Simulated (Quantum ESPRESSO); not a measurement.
# PbF₂: zone-centre modes as displacements

Fluorocronite (PbF₂) in the cubic space group Fm3̄m. The arrows show how the atoms move in two of the vibrations at the zone centre; half a period later all arrows turn round. Modes computed with LDA in Quantum ESPRESSO (a plane-wave cutoff of 1143 eV and 6 × 6 × 6 k-points), at the computed lattice constants.

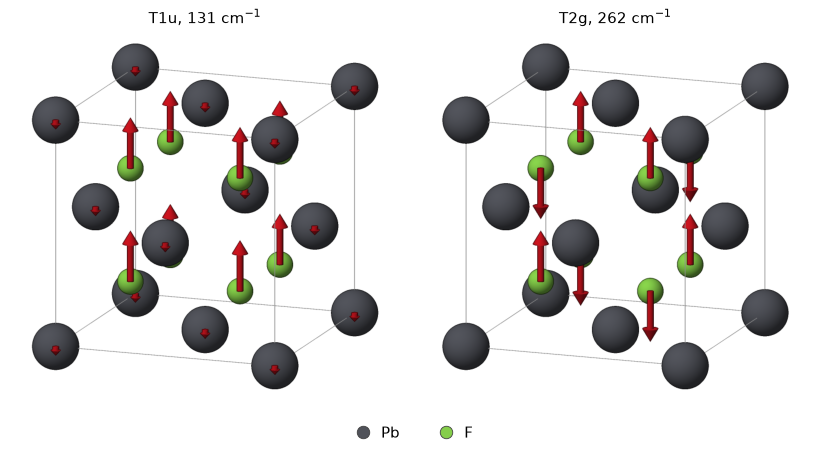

The T1u mode at 131 cm⁻¹ is threefold, so the motion can also point elsewhere; in it F has 85 % of the kinetic energy. It absorbs infrared light. The T2g mode at 262 cm⁻¹ is threefold, so the motion can also point elsewhere; in it the Pb atom stays at rest and the F atoms move. It absorbs no infrared light. The electric field that a polar vibration sets up near the zone centre splits off a longitudinal mode at a higher frequency, which isn't drawn here.

Wall times in the study that this comes from, which may hold more runs than are used here (LDA, PbF2, 3 atoms, k-mesh 6×6×6, cutoff 84 Ry), on shared hosts:

| program | run | q-mesh | hardware | wall time |
| --- | --- | --- | --- | --- |
| Quantum ESPRESSO's pw.x | SCF | – | 4 MPI ranks of Intel Xeon 6975P-C (Granite Rapids) | 4.3 s |
| Quantum ESPRESSO's ph.x | phonons by linear response | 2×2×2 | 4 MPI ranks of Intel Xeon 6975P-C (Granite Rapids) | 6 min |
| Quantum ESPRESSO's dynmat.x | zone-centre modes, IR and Raman | – | 1 thread of Intel Xeon 6975P-C (Granite Rapids) | 0.57 s |

Each time is that of one step. Some steps read the files of earlier runs, which need not all be listed here.

[This study's Quantum ESPRESSO runs used version 7.5.]
